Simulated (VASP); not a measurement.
**Sb2Pt (Geversite): formation energy of S on the Pt site**

How easily does S on the Pt site form in Sb2Pt (Geversite)? The host is relaxed first, then a supercell is run with and without the defect. The start is a cell from a database of measured crystal structures.

Program: VASP 6.6.1. Level of theory: SCAN; plane waves and PAW (Pt, Sb), in the first sound run; inputs show where later runs differ. Results are calculated unless marked as measured.

**1. The host crystal**

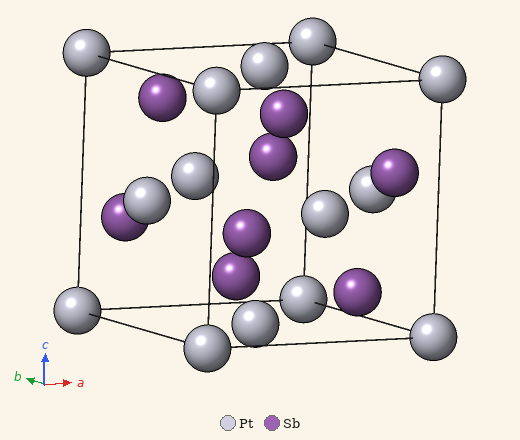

Start, viewed slightly off an axis; platinum light grey, antimony purple. Some periodic images of atoms are drawn too.

As a file:

```
Pt Sb
1.0
     6.44230    0.00000    0.00000
     0.00000    6.44230    0.00000
     0.00000    0.00000    6.44230
Pt Sb
4 8
Cartesian
  0.0000 3.2212 3.2212
  3.2212 3.2212 0.0000
  3.2212 0.0000 3.2212
  0.0000 0.0000 0.0000
  2.4178 0.8034 5.6389
  0.8034 5.6389 2.4178
  5.6389 2.4178 0.8034
  4.0245 4.0245 4.0245
  4.0245 5.6389 0.8034
  5.6389 0.8034 4.0245
  0.8034 4.0245 5.6389
  2.4178 2.4178 2.4178
```

**2. The host at zero pressure**

The later steps need the crystal at this functional's own lattice; a raised cutoff keeps the stress reliable while the cell changes.

INCAR

```
SYSTEM = Sb2Pt
PREC = Normal
ENCUT = 350
EDIFF = 1E-05
NELM = 120
ISMEAR = 0
SIGMA = 0.05
LREAL = Auto
ALGO = Normal
METAGGA = SCAN
LASPH = .TRUE.
NBANDS = 52
LORBIT = 11
LWAVE = .FALSE.
LCHARG = .FALSE.
KPAR = 2
NCORE = 2
IBRION = 2
NSW = 40
ISIF = 3
EDIFFG = -0.03
POTIM = 0.4
```

POSCAR

```
Sb2Pt
1.0
    6.4423000000      0.0000000000      0.0000000000
    0.0000000000      6.4423000000      0.0000000000
    0.0000000000      0.0000000000      6.4423000000
Pt Sb
4 8
Direct
    0.0000000000      0.5000000000      0.5000000000
    0.5000000000      0.5000000000      0.0000000000
    0.5000000000      0.0000000000      0.5000000000
    0.0000000000      0.0000000000      0.0000000000
    0.3753000000      0.1247000000      0.8753000000
    0.1247000000      0.8753000000      0.3753000000
    0.8753000000      0.3753000000      0.1247000000
    0.6247000000      0.6247000000      0.6247000000
    0.6247000000      0.8753000000      0.1247000000
    0.8753000000      0.1247000000      0.6247000000
    0.1247000000      0.6247000000      0.8753000000
    0.3753000000      0.3753000000      0.3753000000
```

KPOINTS

```
Automatic mesh
0
Gamma
3 3 3
0 0 0
```

PAW data sets: Pt and Sb (PBE family, release 64).

Run with:

```
mpirun -np 4 vasp_std
```

Output:

```text
[banner, memory and clock lines left out]
running    4 mpi-ranks, on    1 nodes
 distrk:  each k-point on    2 cores,    2 groups
 distr:  one band on    2 cores,    1 groups

 POSCAR found type information on POSCAR PtSb
 POSCAR found :  2 types and      12 ions
|                                                                             |
|               ----> ADVICE to this user running VASP <----                  |
|                                                                             |
|     You enforced a specific xc type in the INCAR file but a different       |
|     [... a line on the potential file left out ...]
|     I HOPE YOU KNOW WHAT YOU ARE DOING!                                     |
|                                                                             |

 LDA part: xc-table for (None), standard interpolation
 POSCAR, INCAR and KPOINTS ok, starting setup
 FFT: planning ... GRIDC
 FFT: planning ... GRID_SOFT
 FFT: planning ... GRID
 WAVECAR not read
 entering main loop
       N       E                     dE             d eps       ncg     rms          rms(c)
DAV:   1    -0.125994681853E+03   -0.12599E+03   -0.25578E+04   416   0.985E+02
DAV:   2    -0.575195835383E+03   -0.44920E+03   -0.42575E+03   484   0.220E+02
DAV:   3    -0.602214451353E+03   -0.27019E+02   -0.26205E+02   492   0.578E+01
DAV:   4    -0.602788461986E+03   -0.57401E+00   -0.56896E+00   488   0.880E+00
DAV:   5    -0.602801341012E+03   -0.12879E-01   -0.12851E-01   488   0.135E+00    0.140E+01
DAV:   6    -0.586670418180E+03    0.16131E+02   -0.50012E+00   440   0.126E+01    0.736E+00
DAV:   7    -0.586588999370E+03    0.81419E-01   -0.14489E+00   440   0.655E+00    0.401E+00
DAV:   8    -0.586610679040E+03   -0.21680E-01   -0.73223E-01   460   0.466E+00    0.991E-01
DAV:   9    -0.586618318622E+03   -0.76396E-02   -0.26149E-01   440   0.304E+00    0.124E+00
DAV:  10    -0.586597039801E+03    0.21279E-01   -0.55908E-02   464   0.146E+00    0.365E-01
DAV:  11    -0.586597825812E+03   -0.78601E-03   -0.11581E-02   480   0.505E-01    0.161E-01
DAV:  12    -0.586599336714E+03   -0.15109E-02   -0.32297E-03   468   0.309E-01    0.147E-01
DAV:  13    -0.586599142822E+03    0.19389E-03   -0.52841E-04   480   0.118E-01    0.528E-02
DAV:  14    -0.586599156418E+03   -0.13595E-04   -0.11838E-04   480   0.585E-02    0.188E-02
DAV:  15    -0.586599148657E+03    0.77610E-05   -0.54994E-05   400   0.425E-02
   1 F= -.58659915E+03 E0= -.58659791E+03  d E =-.586599E+03
 curvature:   0.00 expect dE= 0.000E+00 dE for cont linesearch  0.000E+00
 trial: gam= 0.00000 g(F)=  0.147E-02 g(S)=  0.132E-04 ort = 0.000E+00 (trialstep = 0.100E+01)
 search vector abs. value=  0.148E-02
 bond charge predicted
       N       E                     dE             d eps       ncg     rms          rms(c)
DAV:   1    -0.586600239929E+03   -0.10835E-02   -0.19142E-02   416   0.534E-01    0.574E-02
DAV:   2    -0.586600170015E+03    0.69914E-04   -0.13408E-03   480   0.160E-01    0.304E-02
DAV:   3    -0.586600171372E+03   -0.13577E-05   -0.74551E-05   472   0.463E-02
   2 F= -.58660017E+03 E0= -.58659886E+03  d E =-.102272E-02
 trial-energy change:   -0.001023  1 .order   -0.001248   -0.001481   -0.001015
 step:   3.1770(harm=  3.1770)  dis= 0.00488  next Energy=  -586.601501 (dE=-0.235E-02)
 bond charge predicted
       N       E                     dE             d eps       ncg     rms          rms(c)
DAV:   1    -0.586601237844E+03   -0.10678E-02   -0.89914E-02   416   0.115E+00    0.134E-01
DAV:   2    -0.586600904306E+03    0.33354E-03   -0.64692E-03   476   0.355E-01    0.744E-02
DAV:   3    -0.586600932570E+03   -0.28264E-04   -0.40776E-04   444   0.110E-01    0.451E-02
DAV:   4    -0.586600914337E+03    0.18233E-04   -0.49937E-05   432   0.383E-02    0.162E-02
DAV:   5    -0.586600918414E+03   -0.40770E-05   -0.11494E-05   228   0.192E-02
   3 F= -.58660092E+03 E0= -.58659938E+03  d E =-.176976E-02
 curvature:  -1.59 expect dE=-0.329E-03 dE for cont linesearch -0.329E-03
 trial: gam= 0.00000 g(F)=  0.205E-03 g(S)=  0.220E-05 ort =-0.554E-03 (trialstep = 0.144E+01)
 search vector abs. value=  0.207E-03
 reached required accuracy - stopping structural energy minimisation
```

Run time: 72 s. Hardware: 4 MPI ranks of AMD EPYC 7R43, shared host; peak memory 0.5 GiB; 3.8 min of CPU time.

The logs omit lines about the potential files and the build; timing stands in the text.

From OUTCAR (step 2):

```text
ion  position               nearest neighbor table
   1  0.000  0.500  0.500-   6 2.67   7 2.67   8 2.67  10 2.67  11 2.67  12 2.67
   2  0.500  0.500  0.000-   5 2.67   7 2.67   8 2.67   9 2.67  11 2.67  12 2.67
   3  0.500  0.000  0.500-   5 2.67   6 2.67   8 2.67   9 2.67  10 2.67  12 2.67
   4  0.000  0.000  0.000-   5 2.67   6 2.67   7 2.67   9 2.67  10 2.67  11 2.67
   5  0.375  0.125  0.875-   2 2.67   3 2.67   4 2.67   9 2.78  10 3.60  11 3.60  12 3.60  12 3.60
                            11 3.60  10 3.60
   6  0.125  0.875  0.375-   1 2.67   3 2.67   4 2.67  10 2.78   9 3.60  11 3.60  12 3.60  11 3.60
                            12 3.60   9 3.60
   7  0.875  0.375  0.125-   1 2.67   2 2.67   4 2.67  11 2.78  10 3.60   9 3.60  12 3.60  10 3.60
                             9 3.60  12 3.60
   8  0.625  0.625  0.625-   1 2.67   2 2.67   3 2.67  12 2.78  10 3.60  11 3.60   9 3.60   9 3.60
                            10 3.60  11 3.60
   9  0.625  0.875  0.125-   2 2.67   3 2.67   4 2.67   5 2.78   6 3.60   7 3.60   8 3.60   8 3.60
                             7 3.60   6 3.60
  10  0.875  0.125  0.625-   1 2.67   3 2.67   4 2.67   6 2.78   5 3.60   7 3.60   8 3.60   7 3.60
                             8 3.60   5 3.60
  11  0.125  0.625  0.875-   1 2.67   2 2.67   4 2.67   7 2.78   6 3.60   5 3.60   8 3.60   6 3.60
                             5 3.60   8 3.60
  12  0.375  0.375  0.375-   1 2.67   2 2.67   3 2.67   8 2.78   6 3.60   7 3.60   5 3.60   5 3.60
                             6 3.60   7 3.60

  LATTYP: Found a simple cubic cell.
 ALAT       =     6.4423000000

 Subroutine GETGRP returns: Found 24 space group operations
 (whereof  6 operations were pure point group operations)

The static configuration has the point symmetry S_6 .
 The point group associated with its full space group is T_h .

 Found      4 irreducible k-points:

   k-points           NKPTS =      4   k-points in BZ     NKDIM =      4   number of bands    NBANDS=     52

   dimension x,y,z NGX =    30 NGY =   30 NGZ =   30
   dimension x,y,z NGXF=    60 NGYF=   60 NGZF=   60

   ENCUT  =  350.0 eV  25.72 Ry    5.07 a.u.   9.83  9.83  9.83*2*pi/ulx,y,z

   NELECT =      80.0000    total number of electrons

 k-points in reciprocal lattice and weights: Automatic mesh
   0.00000000  0.00000000  0.00000000       0.037
   0.33333333  0.00000000  0.00000000       0.222
   0.33333333  0.33333333  0.00000000       0.444
   0.33333333  0.33333333  0.33333333       0.296

 average (electrostatic) potential at core
       1 -69.9973       2 -69.9973       3 -69.9973       4 -69.9973       5 -88.7231
       6 -88.7231       7 -88.7231       8 -88.7231       9 -88.7231      10 -88.7231
      11 -88.7231      12 -88.7231

 E-fermi :   9.1499

 k-point     1 :       0.0000    0.0000    0.0000
  band No.  band energies     occupation
    ...
     36       6.6696      2.00000
     37       7.2022      2.00000
     38       8.5688      2.00000
     39       8.5688      2.00000
     40       8.5689      2.00000
     41       9.1961      0.19111
     42       9.1962      0.19057
     43       9.1966      0.18633
     44      10.1251      0.00000
     45      12.6882      0.00000
    ...

 k-point     2 :       0.3333    0.0000    0.0000
  band No.  band energies     occupation
    ...
     36       7.1466      2.00000
     37       7.8334      2.00000
     38       7.8942      2.00000
     39       8.3254      2.00000
     40       8.7891      2.00000
     41       9.6338      0.00000
     42       9.6612      0.00000
     43       9.9038      0.00000
     44      10.7797      0.00000
     45      11.7160      0.00000
    ...

 k-point     3 :       0.3333    0.3333    0.0000
  band No.  band energies     occupation
    ...
     36       7.7239      2.00000
     37       7.7582      2.00000
     38       7.9826      2.00000
     39       8.3136      2.00000
     40       9.0798      1.95267
     41      10.0445      0.00000
     42      10.1068      0.00000
     43      10.6071      0.00000
     44      10.9691      0.00000
     45      11.2281      0.00000
    ...

  Total        0.0151133      0.0151133      0.0151133      0.0000000      0.0000000      0.0000000
  in kB        0.0906652      0.0906652      0.0906652      0.0000000      0.0000000      0.0000000
  external PRESSURE =       0.0906652 kB  Pullay stress =       0.0000000 kB

  energy-cutoff  :      350.00
  volume of cell :      267.07
      direct lattice vectors                 reciprocal lattice vectors
     6.439865839 -0.000000000  0.000000000     0.155282738  0.000000000 -0.000000000
    -0.000000000  6.439865839  0.000000000     0.000000000  0.155282738 -0.000000000
     0.000000000  0.000000000  6.439865839    -0.000000000 -0.000000000  0.155282738

 POSITION                                       TOTAL-FORCE (eV/Angst)
 -----------------------------------------------------------------------------------
      0.00000      3.21993      3.21993         0.000000      0.000000      0.000000
      3.21993      3.21993      0.00000        -0.000000      0.000000      0.000000
      3.21993      0.00000      3.21993        -0.000000      0.000000      0.000000
      0.00000     -0.00000      0.00000         0.000000      0.000000      0.000000
      2.41200      0.80793      5.63193         0.014870     -0.014870      0.014870
      0.80793      5.63193      2.41200        -0.014870      0.014870      0.014870
      5.63193      2.41200      0.80793         0.014870      0.014870     -0.014870
      4.02786      4.02786      4.02786        -0.014870     -0.014870     -0.014870
      4.02786      5.63193      0.80793        -0.014870      0.014870     -0.014870
      5.63193      0.80793      4.02786         0.014870     -0.014870     -0.014870
      0.80793      4.02786      5.63193        -0.014870     -0.014870      0.014870
      2.41200      2.41200      2.41200         0.014870      0.014870      0.014870
 -----------------------------------------------------------------------------------
    total drift:                               -0.000000      0.000000      0.000000

  FREE ENERGIE OF THE ION-ELECTRON SYSTEM (eV)
  ---------------------------------------------------
  free  energy   TOTEN  =      -586.6009184137 eV

  energy  without entropy=     -586.5978397741  energy(sigma->0) =     -586.59937909

 reached required accuracy - stopping structural energy minimisation

 total charge
# of ion       s       p       d       tot
------------------------------------------
    1        0.649   0.656   8.072   9.377
    2        0.649   0.656   8.072   9.377
    3        0.649   0.656   8.072   9.377
    4        0.649   0.656   8.072   9.377
    5        1.134   1.223   0.062   2.419
    6        1.134   1.223   0.062   2.419
    7        1.134   1.223   0.062   2.419
    8        1.134   1.223   0.062   2.419
    9        1.134   1.223   0.062   2.419
   10        1.134   1.223   0.062   2.419
   11        1.134   1.223   0.062   2.419
   12        1.134   1.223   0.062   2.419
--------------------------------------------------
tot         11.666  12.410  32.780  56.857

[... 1 further part left out ...]
```

CONTCAR:

```
Sb2Pt
   1.00000000000000
     6.4398658394214650   -0.0000000000000000    0.0000000000000000
    -0.0000000000000000    6.4398658394214650    0.0000000000000000
     0.0000000000000000    0.0000000000000000    6.4398658394214650
  Pt              Sb
     4     8
Direct
     0.0000000000000000    0.5000000000000000    0.5000000000000000
     0.5000000000000000    0.5000000000000000    0.0000000000000000
     0.5000000000000000    0.0000000000000000    0.5000000000000000
     0.0000000000000000    0.0000000000000000    0.0000000000000000
     0.3745422496527119    0.1254577503472881    0.8745422496527120
     0.1254577503472881    0.8745422496527120    0.3745422496527119
     0.8745422496527120    0.3745422496527119    0.1254577503472881
     0.6254577503472880    0.6254577503472880    0.6254577503472880
     0.6254577503472880    0.8745422496527120    0.1254577503472881
     0.8745422496527120    0.1254577503472881    0.6254577503472880
     0.1254577503472881    0.6254577503472880    0.8745422496527120
     0.3745422496527119    0.3745422496527119    0.3745422496527119
```

The gap is read on the k-mesh alone, so it is an upper bound where the band edges lie off the mesh. The PAW data sets were made with PBE, which is usual practice but a small mismatch for other functionals. The run keeps the 24 symmetry operations of its start, so it cannot find a distortion of lower symmetry.

The steps of the relaxation:

```
step  energy less that of the first step (eV)  largest force (eV/Å)  pressure (GPa)  volume (Å³)
   1                                   0.0000                0.0690           -0.02       267.38
   2                                  -0.0010                0.0481            0.02       267.28
   3                                  -0.0018                0.0258            0.01       267.07
```

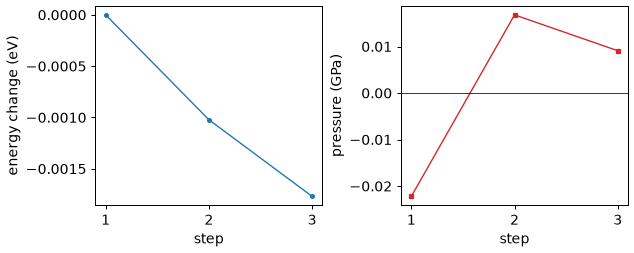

Energy and pressure along the relaxation.

| conventional cell, symmetrised | before | after | change |
| --- | --- | --- | --- |
| a (Å) | 6.442 | 6.440 | -0.0 % |
| b (Å) | 6.442 | 6.440 | -0.0 % |
| c (Å) | 6.442 | 6.440 | -0.0 % |
| volume (Å³/atom) | 22.28 | 22.26 | -0.1 % |

The relaxed structure:

```xyz
12
Lattice="6.4399 0.0000 0.0000 0.0000 6.4399 0.0000 0.0000 0.0000 6.4399" Properties=species:S:1:pos:R:3 pbc="T T T"
Pt    0.0000    3.2199    3.2199
Pt    3.2199    3.2199    0.0000
Pt    3.2199    0.0000    3.2199
Pt    0.0000    0.0000    0.0000
Sb    2.4120    0.8079    5.6319
Sb    0.8079    5.6319    2.4120
Sb    5.6319    2.4120    0.8079
Sb    4.0279    4.0279    4.0279
Sb    4.0279    5.6319    0.8079
Sb    5.6319    0.8079    4.0279
Sb    0.8079    4.0279    5.6319
Sb    2.4120    2.4120    2.4120
```

A gap read on the k-mesh alone can miss the band edges.

This step gave:

* electronic steps: 23
* electrons: 80
* free energy (TOTEN): -586.6009 eV
* energy at zero smearing: -586.5994 eV
* Fermi energy: 9.150 eV
* metallic: no
* gap on the k-mesh: 0.1163 eV
* least direct gap on the k-mesh: 0.6272 eV

The run ended after 3 ionic steps, 0.002 eV below its first step, once forces and stress met EDIFFG = -0.03.

[end of part 1 of 6]

[Lines on the potential files, build, host, timing and source positions are cut from VASP's logs without a mark.]

[Logs are printed without paths, hosts, clocks, repeated set-up lines and the standing remarks that a program may print on its own settings, such as how far it seeks lower states.]

[Hosts, paths, dates, database ids (printed as entryN), source tags and the programs' standing remarks are cut or masked in the printed files.]

[Runs that stopped without an error message from VASP are left out.]

[In band tables of VASP the shares of atoms and orbitals are scaled to a sum of 1 inside the atoms' spheres.]
